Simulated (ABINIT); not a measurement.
# The band structure of InP

InP (space group F4̄3m, No. 216), with a = 5.861 Å. The plot shows bands computed with PBE in ABINIT (a plane-wave cutoff of 898 eV). Dots are the computed points. Zero is the top of the valence band.

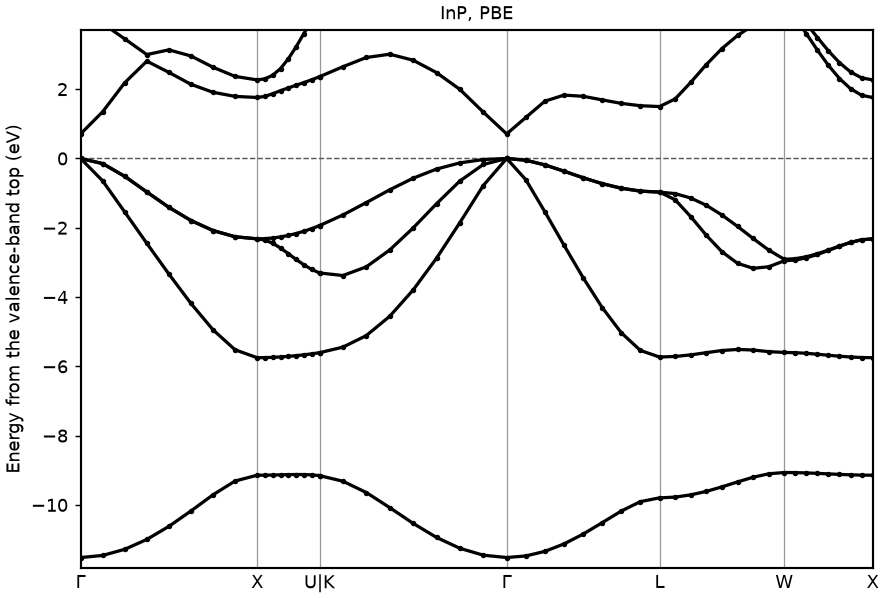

**Where on the path does the valence band peak?** At Γ.

**Where does the lowest empty state lie?** At Γ.

**Is the gap on this path direct, and how large is it?** Direct, 0.71 eV.

The run leaves out spin–orbit coupling, which for In splits and shifts bands noticeably.

Measured cost of this study's runs, whether or not they are used above (ABINIT, PBE, InP, 2 atoms, cutoff 33 Ha), all on 8 MPI ranks of Intel Xeon Platinum 8259CL at 2.50GHz (Skylake/Cascade Lake), shared host:

| run | k-mesh | wall time |
| --- | --- | --- |
| SCF | 6×6×6 | 10 s |
| bands | – | 13 s |

Each time is that of one step. Some steps read the files of earlier runs, which need not all be listed here.
